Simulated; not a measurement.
**Molecular dynamics, with input and output: CH4ClGaO2 (part 1 of 2)**

- system: CH4ClGaO2, SMILES C[O][Ga]([OH])[Cl]
- method: RKS PBE/6-31G*

The geometry comes from this level: PBE0-D4/def2-TZVP. Figures and captions count atoms from 1; the log counts them from 0 in places.

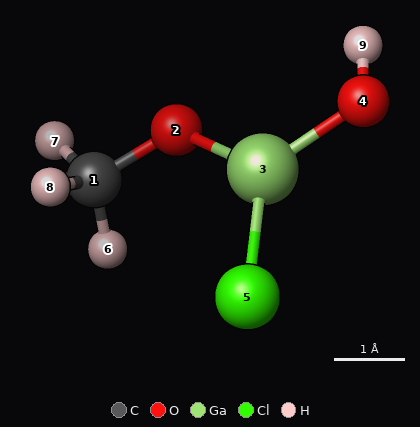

Fig. 1: The structure as given in the input (ball-and-stick view, seen at a tilt; atoms are numbered from 1 in the order of the input). Sticks mark near contacts. Bond lengths as drawn: Cl–Ga 2.12 Å, C–H 1.09 to 1.10 Å, C–O 1.41 Å, Ga–O 1.77 Å and H–O 0.96 Å.

## The input
```yaml
crystal:
  periodic: [false, false, false]
  atoms:
    - {symbol: C, position_ang: [1.176311, 0.890674, 0.594672]}
    - {symbol: O, position_ang: [0.438623, -0.308438, 0.502082]}
    - {symbol: Ga, position_ang: [-0.951514, -0.515537, -0.570850]}
    - {symbol: O, position_ang: [-1.802005, -2.063283, -0.601906]}
    - {symbol: Cl, position_ang: [-1.613998, 1.062901, -1.823888]}
    - {symbol: H, position_ang: [1.613420, 1.184207, -0.365904]}
    - {symbol: H, position_ang: [1.990933, 0.729241, 1.305106]}
    - {symbol: H, position_ang: [0.565345, 1.723920, 0.958506]}
    - {symbol: H, position_ang: [-1.417124, -2.703675, 0.002181]}
basis:
  gaussian: {orbitals: "6-31G*"}
hamiltonian: {xc: {name: PBE}}
md: {timestep: 1 fs, n_steps: 50, ensemble: nve, temperature: 1000, initial_velocities: maxwell_boltzmann, seed: 44}
```

Machine: 4 threads of Arm Neoverse V1, 23 GiB of memory available, shared host.

Command:
```bash
dft run in.yaml --threads 4 --pin off --events-out ev --progress --plain --max-ram 10444MiB
```

## Log
```
Functional definition: PBE
  name "PBE"
  cite "Perdew, Burke & Ernzerhof, Phys. Rev. Lett. 77, 3865 (1996) doi:10.1103/PhysRevLett.77.3865"
  parent pbe
  parameter kappa = 0.804
  parameter beta = 0.06672455060314922
  exchange = pbe_x(kappa = kappa, mu = beta*pi^2/3)
  correlation = pbe_c(beta = beta)
1236 factors; their error is unknown
mean field evaluation 1: about -70059.7852 eV, gradient 8.4e1 eV
mean field evaluation 2: about -69986.2170 eV, gradient 2.0e2 eV
mean field evaluation 4: about -70072.0692 eV, gradient 1.5e1 eV
mean field evaluation 8: about -70072.5576 eV, gradient 2.1e-1 eV
mean field evaluation 16: about -70072.5102 eV, gradient 6.1e-4 eV
mean field -70072.51024589 eV, -2575.1172546832 hartree, gradient 6.6e-5 eV, S^2 0.000000; 0 other end points of the search recorded, 0 dependent functions left out
the calculation of the forces begins
reference -70072.51029417 eV, -2575.1172564573 hartree; 37, 37 occupied and 70, 70 virtual orbitals, 1236 factors
md step     0: t =     0.00 fs  T =  1000.0 K  F+E_penalty+E_count = -70072.51024589 eV  E_kin = 0.904820 eV  conserved = -70071.60542590 eV  (28 SCF iters)
these checks for a lower state are left out or cut short: starts, cluster_reference, orbital_swaps, neighbouring_geometries, increment
1236 factors; their error is unknown
mean field -70072.39556227 eV, -2575.1130401379 hartree, gradient 2.0e-5 eV, S^2 0.000000; 0 other end points of the search recorded, 0 dependent functions left out
the calculation of the forces begins
reference -70072.39561059 eV, -2575.1130419135 hartree; 37, 37 occupied and 70, 70 virtual orbitals, 1236 factors
md step     1: t =     1.00 fs  T =   883.3 K  F+E_penalty+E_count = -70072.39556227 eV  E_kin = 0.799209 eV  conserved = -70071.59635335 eV  (29 SCF iters)
[... from here on the SCF iterations and repeated set-up lines of each step are left out, up to the last step ...]
md step     2: t =     2.00 fs  T =   728.2 K  F+E_penalty+E_count = -70072.24096278 eV  E_kin = 0.658902 eV  conserved = -70071.58206109 eV  (31 SCF iters)
md step     3: t =     3.00 fs  T =   705.9 K  F+E_penalty+E_count = -70072.23075966 eV  E_kin = 0.638696 eV  conserved = -70071.59206401 eV  (31 SCF iters)
md step     4: t =     4.00 fs  T =   710.4 K  F+E_penalty+E_count = -70072.24315092 eV  E_kin = 0.642776 eV  conserved = -70071.60037536 eV  (31 SCF iters)
md step     5: t =     5.00 fs  T =   611.0 K  F+E_penalty+E_count = -70072.14730431 eV  E_kin = 0.552853 eV  conserved = -70071.59445133 eV  (32 SCF iters)
md step     6: t =     6.00 fs  T =   464.1 K  F+E_penalty+E_count = -70072.00745193 eV  E_kin = 0.419904 eV  conserved = -70071.58754767 eV  (32 SCF iters)
md step     7: t =     7.00 fs  T =   374.5 K  F+E_penalty+E_count = -70071.92375110 eV  E_kin = 0.338861 eV  conserved = -70071.58489053 eV  (33 SCF iters)
md step     8: t =     8.00 fs  T =   391.6 K  F+E_penalty+E_count = -70071.93985404 eV  E_kin = 0.354323 eV  conserved = -70071.58553145 eV  (33 SCF iters)
md step     9: t =     9.00 fs  T =   506.4 K  F+E_penalty+E_count = -70072.04685770 eV  E_kin = 0.458222 eV  conserved = -70071.58863590 eV  (34 SCF iters)
md step    10: t =    10.00 fs  T =   661.7 K  F+E_penalty+E_count = -70072.19382958 eV  E_kin = 0.598704 eV  conserved = -70071.59512541 eV  (33 SCF iters)
md step    11: t =    11.00 fs  T =   754.3 K  F+E_penalty+E_count = -70072.28343377 eV  E_kin = 0.682507 eV  conserved = -70071.60092716 eV  (34 SCF iters)
md step    12: t =    12.00 fs  T =   714.5 K  F+E_penalty+E_count = -70072.24157800 eV  E_kin = 0.646474 eV  conserved = -70071.59510406 eV  (32 SCF iters)
md step    13: t =    13.00 fs  T =   624.6 K  F+E_penalty+E_count = -70072.15083614 eV  E_kin = 0.565163 eV  conserved = -70071.58567296 eV  (32 SCF iters)
md step    14: t =    14.00 fs  T =   597.8 K  F+E_penalty+E_count = -70072.13178566 eV  E_kin = 0.540897 eV  conserved = -70071.59088884 eV  (33 SCF iters)
md step    15: t =    15.00 fs  T =   585.3 K  F+E_penalty+E_count = -70072.12594558 eV  E_kin = 0.529618 eV  conserved = -70071.59632770 eV  (31 SCF iters)
md step    16: t =    16.00 fs  T =   507.8 K  F+E_penalty+E_count = -70072.05356959 eV  E_kin = 0.459505 eV  conserved = -70071.59406432 eV  (34 SCF iters)
md step    17: t =    17.00 fs  T =   385.4 K  F+E_penalty+E_count = -70071.93813925 eV  E_kin = 0.348674 eV  conserved = -70071.58946506 eV  (29 SCF iters)
md step    18: t =    18.00 fs  T =   290.3 K  F+E_penalty+E_count = -70071.84826917 eV  E_kin = 0.262680 eV  conserved = -70071.58558876 eV  (33 SCF iters)
md step    19: t =    19.00 fs  T =   286.6 K  F+E_penalty+E_count = -70071.84415071 eV  E_kin = 0.259357 eV  conserved = -70071.58479355 eV  (33 SCF iters)
md step    20: t =    20.00 fs  T =   385.1 K  F+E_penalty+E_count = -70071.93710090 eV  E_kin = 0.348484 eV  conserved = -70071.58861680 eV  (32 SCF iters)
md step    21: t =    21.00 fs  T =   522.2 K  F+E_penalty+E_count = -70072.06796787 eV  E_kin = 0.472490 eV  conserved = -70071.59547819 eV  (33 SCF iters)
md step    22: t =    22.00 fs  T =   590.0 K  F+E_penalty+E_count = -70072.13474107 eV  E_kin = 0.533838 eV  conserved = -70071.60090355 eV  (30 SCF iters)
md step    23: t =    23.00 fs  T =   528.7 K  F+E_penalty+E_count = -70072.07342099 eV  E_kin = 0.478361 eV  conserved = -70071.59506040 eV  (31 SCF iters)
md step    24: t =    24.00 fs  T =   447.4 K  F+E_penalty+E_count = -70071.98698240 eV  E_kin = 0.404771 eV  conserved = -70071.58221113 eV  (32 SCF iters)
md step    25: t =    25.00 fs  T =   501.4 K  F+E_penalty+E_count = -70072.04334188 eV  E_kin = 0.453696 eV  conserved = -70071.58964582 eV  (32 SCF iters)
md step    26: t =    26.00 fs  T =   606.7 K  F+E_penalty+E_count = -70072.14907318 eV  E_kin = 0.548970 eV  conserved = -70071.60010312 eV  (31 SCF iters)
md step    27: t =    27.00 fs  T =   612.7 K  F+E_penalty+E_count = -70072.15094460 eV  E_kin = 0.554363 eV  conserved = -70071.59658175 eV  (32 SCF iters)
md step    28: t =    28.00 fs  T =   540.7 K  F+E_penalty+E_count = -70072.07940822 eV  E_kin = 0.489209 eV  conserved = -70071.59019917 eV  (33 SCF iters)
md step    29: t =    29.00 fs  T =   482.8 K  F+E_penalty+E_count = -70072.02441480 eV  E_kin = 0.436876 eV  conserved = -70071.58753874 eV  (33 SCF iters)
md step    30: t =    30.00 fs  T =   489.8 K  F+E_penalty+E_count = -70072.03045885 eV  E_kin = 0.443221 eV  conserved = -70071.58723806 eV  (33 SCF iters)
md step    31: t =    31.00 fs  T =   569.3 K  F+E_penalty+E_count = -70072.10364556 eV  E_kin = 0.515157 eV  conserved = -70071.58848813 eV  (33 SCF iters)
md step    32: t =    32.00 fs  T =   694.8 K  F+E_penalty+E_count = -70072.22164545 eV  E_kin = 0.628658 eV  conserved = -70071.59298760 eV  (32 SCF iters)
md step    33: t =    33.00 fs  T =   790.2 K  F+E_penalty+E_count = -70072.31479910 eV  E_kin = 0.714952 eV  conserved = -70071.59984681 eV  (31 SCF iters)
md step    34: t =    34.00 fs  T =   765.1 K  F+E_penalty+E_count = -70072.29190272 eV  E_kin = 0.692288 eV  conserved = -70071.59961423 eV  (31 SCF iters)
md step    35: t =    35.00 fs  T =   649.7 K  F+E_penalty+E_count = -70072.17543729 eV  E_kin = 0.587896 eV  conserved = -70071.58754124 eV  (31 SCF iters)
md step    36: t =    36.00 fs  T =   599.4 K  F+E_penalty+E_count = -70072.12944141 eV  E_kin = 0.542363 eV  conserved = -70071.58707829 eV  (29 SCF iters)
md step    37: t =    37.00 fs  T =   629.2 K  F+E_penalty+E_count = -70072.16562292 eV  E_kin = 0.569301 eV  conserved = -70071.59632174 eV  (32 SCF iters)
md step    38: t =    38.00 fs  T =   617.5 K  F+E_penalty+E_count = -70072.15555923 eV  E_kin = 0.558738 eV  conserved = -70071.59682076 eV  (32 SCF iters)
md step    39: t =    39.00 fs  T =   530.4 K  F+E_penalty+E_count = -70072.07242193 eV  E_kin = 0.479902 eV  conserved = -70071.59251985 eV  (32 SCF iters)
md step    40: t =    40.00 fs  T =   424.6 K  F+E_penalty+E_count = -70071.97224778 eV  E_kin = 0.384176 eV  conserved = -70071.58807198 eV  (33 SCF iters)
md step    41: t =    41.00 fs  T =   372.6 K  F+E_penalty+E_count = -70071.92251731 eV  E_kin = 0.337124 eV  conserved = -70071.58539300 eV  (33 SCF iters)
md step    42: t =    42.00 fs  T =   418.7 K  F+E_penalty+E_count = -70071.96497411 eV  E_kin = 0.378862 eV  conserved = -70071.58611220 eV  (33 SCF iters)
md step    43: t =    43.00 fs  T =   548.5 K  F+E_penalty+E_count = -70072.08763659 eV  E_kin = 0.496338 eV  conserved = -70071.59129893 eV  (33 SCF iters)
md step    44: t =    44.00 fs  T =   675.5 K  F+E_penalty+E_count = -70072.21091955 eV  E_kin = 0.611207 eV  conserved = -70071.59971249 eV  (30 SCF iters)
md step    45: t =    45.00 fs  T =   679.8 K  F+E_penalty+E_count = -70072.21831923 eV  E_kin = 0.615090 eV  conserved = -70071.60322929 eV  (29 SCF iters)
md step    46: t =    46.00 fs  T =   550.0 K  F+E_penalty+E_count = -70072.08808406 eV  E_kin = 0.497687 eV  conserved = -70071.59039755 eV  (30 SCF iters)
md step    47: t =    47.00 fs  T =   474.9 K  F+E_penalty+E_count = -70072.01279829 eV  E_kin = 0.429714 eV  conserved = -70071.58308465 eV  (32 SCF iters)
md step    48: t =    48.00 fs  T =   536.6 K  F+E_penalty+E_count = -70072.08386760 eV  E_kin = 0.485509 eV  conserved = -70071.59835905 eV  (32 SCF iters)
md step    49: t =    49.00 fs  T =   550.1 K  F+E_penalty+E_count = -70072.09924833 eV  E_kin = 0.497767 eV  conserved = -70071.60148172 eV  (30 SCF iters)
these checks for a lower state are left out or cut short: starts, cluster_reference, orbital_swaps, neighbouring_geometries, increment
1236 factors; their error is unknown
mean field -70071.98612589 eV, -2575.0979936285 hartree, gradient 2.3e-5 eV, S^2 0.000000; 0 other end points of the search recorded, 0 dependent functions left out
the calculation of the forces begins
reference -70071.98617348 eV, -2575.0979953771 hartree; 37, 37 occupied and 70, 70 virtual orbitals, 1236 factors
1236 factors; their error is unknown
mean field evaluation 416: about -70072.0312 eV, gradient 8.8e-1 eV
mean field -70071.98612589 eV, -2575.0979936285 hartree, gradient 2.3e-5 eV, S^2 0.000000; 1 other end points of the search recorded, 0 dependent functions left out
the calculation of the forces begins
reference -70071.98617348 eV, -2575.0979953771 hartree; 37, 37 occupied and 70, 70 virtual orbitals, 1236 factors
md step    50: t =    50.00 fs  T =   434.6 K  F+E_penalty+E_count = -70071.98612589 eV  E_kin = 0.393195 eV  conserved = -70071.59293121 eV  (29 SCF iters)
```

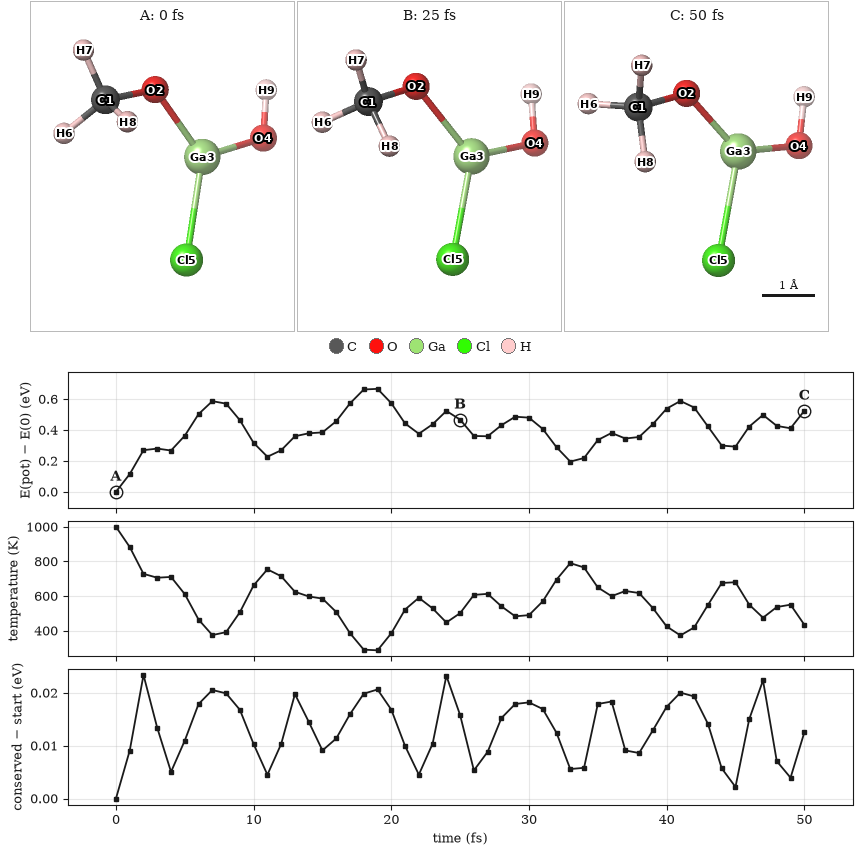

Fig. 2: Frames of the molecular dynamics (ball-and-stick, seen at a tilt) above the curves, on which the letters mark them. The trajectory kept here has 51 frames over 50 fs. The temperature starts at 1000 K, ranges from 287 to 1000 K and averages 567 K over the second half. The potential energy ends 0.524 eV above its first value. The conserved quantity stays within 0.023 eV. After an unweighted best fit of the last frame on the first, the root-mean-square displacement is 0.45 Å, and H8 has moved furthest (0.86 Å).

```
Total energy: -70071.98617348 eV, -2575.0979953771 hartree
Atom 0 at     1.135075     1.006767     0.509760 Å, force     0.253949    -1.144085    -0.046033 eV/Å
Atom 1 at     0.454848    -0.264231     0.413488 Å, force     2.248435    -0.318597     2.307250 eV/Å
Atom 2 at    -0.935087    -0.581628    -0.493696 Å, force    -2.003337     1.211875    -2.151104 eV/Å
Atom 3 at    -1.892181    -2.032044    -0.751973 Å, force     0.037253    -1.554344     0.640822 eV/Å
Atom 4 at    -1.590567     1.118760    -1.819867 Å, force     0.174158    -0.600542     0.503565 eV/Å
Atom 5 at     2.052071     0.864102    -0.073166 Å, force     0.584192     0.142685     0.171934 eV/Å
Atom 6 at     1.419817     1.235003     1.609476 Å, force    -0.876960     0.096814    -1.585027 eV/Å
Atom 7 at     0.520503     1.643613    -0.125353 Å, force    -0.032010     1.441804     0.716124 eV/Å
Atom 8 at    -1.535030    -2.782830    -0.189394 Å, force    -0.385679     0.724390    -0.557531 eV/Å
Dipole moment:     0.425414    -0.255413     0.490194 e Å
```

## Trajectory as extended XYZ (Å, eV, eV/Å), 23 of the 51 frames kept, from step=0 to step=50
```
9
Properties=species:S:1:pos:R:3:forces:R:3 step=0 time_fs=0.0 energy=-70072.51025 temperature=1000.0
C     1.1763    0.8907    0.5947    0.0215   0.2307  -0.0797
O     0.4386   -0.3084    0.5021    0.2592  -0.5456   0.4532
Ga   -0.9515   -0.5155   -0.5708   -0.0259   0.0623  -0.0478
O    -1.8020   -2.0633   -0.6019   -0.7725   0.0284  -0.6594
Cl   -1.6140    1.0629   -1.8239   -0.1876   0.3773  -0.3249
H     1.6134    1.1842   -0.3659    0.1780   0.1182  -0.3240
H     1.9909    0.7292    1.3051    0.2763  -0.0760   0.2490
H     0.5653    1.7239    0.9585   -0.1902   0.3076   0.1423
H    -1.4171   -2.7037    0.0022    0.4412  -0.5029   0.5912
9
Properties=species:S:1:pos:R:3:forces:R:3 step=2 time_fs=2.0 energy=-70072.24096 temperature=728.2
C     1.1882    0.9234    0.5973   -2.4704  -0.3234  -2.7841
O     0.4601   -0.3156    0.5168   -0.4871  -0.1751  -0.3571
Ga   -0.9579   -0.5165   -0.5731    0.5769  -0.0342   0.4594
O    -1.8097   -2.0651   -0.6100   -0.7647   0.0116  -0.6249
Cl   -1.6102    1.0592   -1.8196   -0.2430   0.5085  -0.4141
H     1.6670    1.2007   -0.3463    0.1505   0.0050  -0.4750
H     1.8984    0.6492    1.2501    3.1512  -0.2021   3.0388
H     0.5564    1.7482    0.8853   -0.3418   0.6606   0.6109
H    -1.4210   -2.7177   -0.0199    0.4284  -0.4508   0.5460
9
Properties=species:S:1:pos:R:3:forces:R:3 step=5 time_fs=5.0 energy=-70072.14730 temperature=611.0
C     1.1950    0.9689    0.5881    0.7382  -2.1728   0.3333
O     0.4897   -0.3267    0.5369   -1.0677   0.5665  -1.1763
Ga   -0.9668   -0.5179   -0.5760    1.1748  -0.2457   0.9840
O    -1.8241   -2.0687   -0.6241   -0.0188  -1.1660   0.4485
Cl   -1.6050    1.0547   -1.8140   -0.3048   0.6799  -0.5218
H     1.7543    1.2231   -0.3447   -0.2681  -0.2630   0.1314
H     1.9364    0.5395    1.3406   -0.3122   2.0348  -0.2286
H     0.5255    1.8231    0.8183    0.3617  -0.2415   0.5646
H    -1.4052   -2.7552   -0.0275   -0.3030   0.8078  -0.5352
```

The run behind this (9 atoms in its input) took 71 s (wall time) on 4 threads of Arm Neoverse V1. The machine was shared, and the program was a development build.
